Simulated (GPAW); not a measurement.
# Electron bands of CsH with and without spin–orbit coupling

CsH, cubic, space group Pm3̄m (No. 221), a = 3.818 Å. Bands by LDA in GPAW; spin–orbit coupling was added to the finished states, not iterated to self-consistency. Each panel has its zero at its own valence-band top.

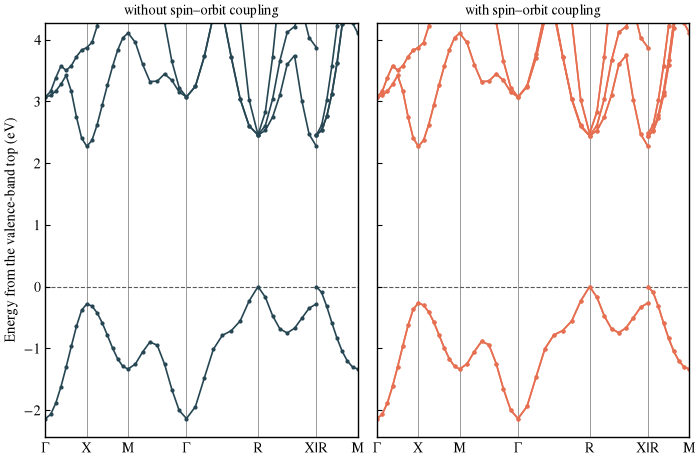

The gap on this path stays at 2.27 eV to within 0.01 eV. Whether CsH takes this structure at room conditions isn't tested here.

Unless a measurement is named, the values are calculated.

Wall times in the study that this comes from, which may hold more runs than are used here (GPAW, LDA, CsH, 2 atoms, cutoff 600 eV), all on 4 MPI ranks of Arm Neoverse V2, shared host:

| run | k-mesh | wall time |
| --- | --- | --- |
| SCF | 6×6×6 | 3.7 s |
| bands | – | 5.5 s |

Each time is that of one step. Some steps read the files of earlier runs, which need not all be listed here.
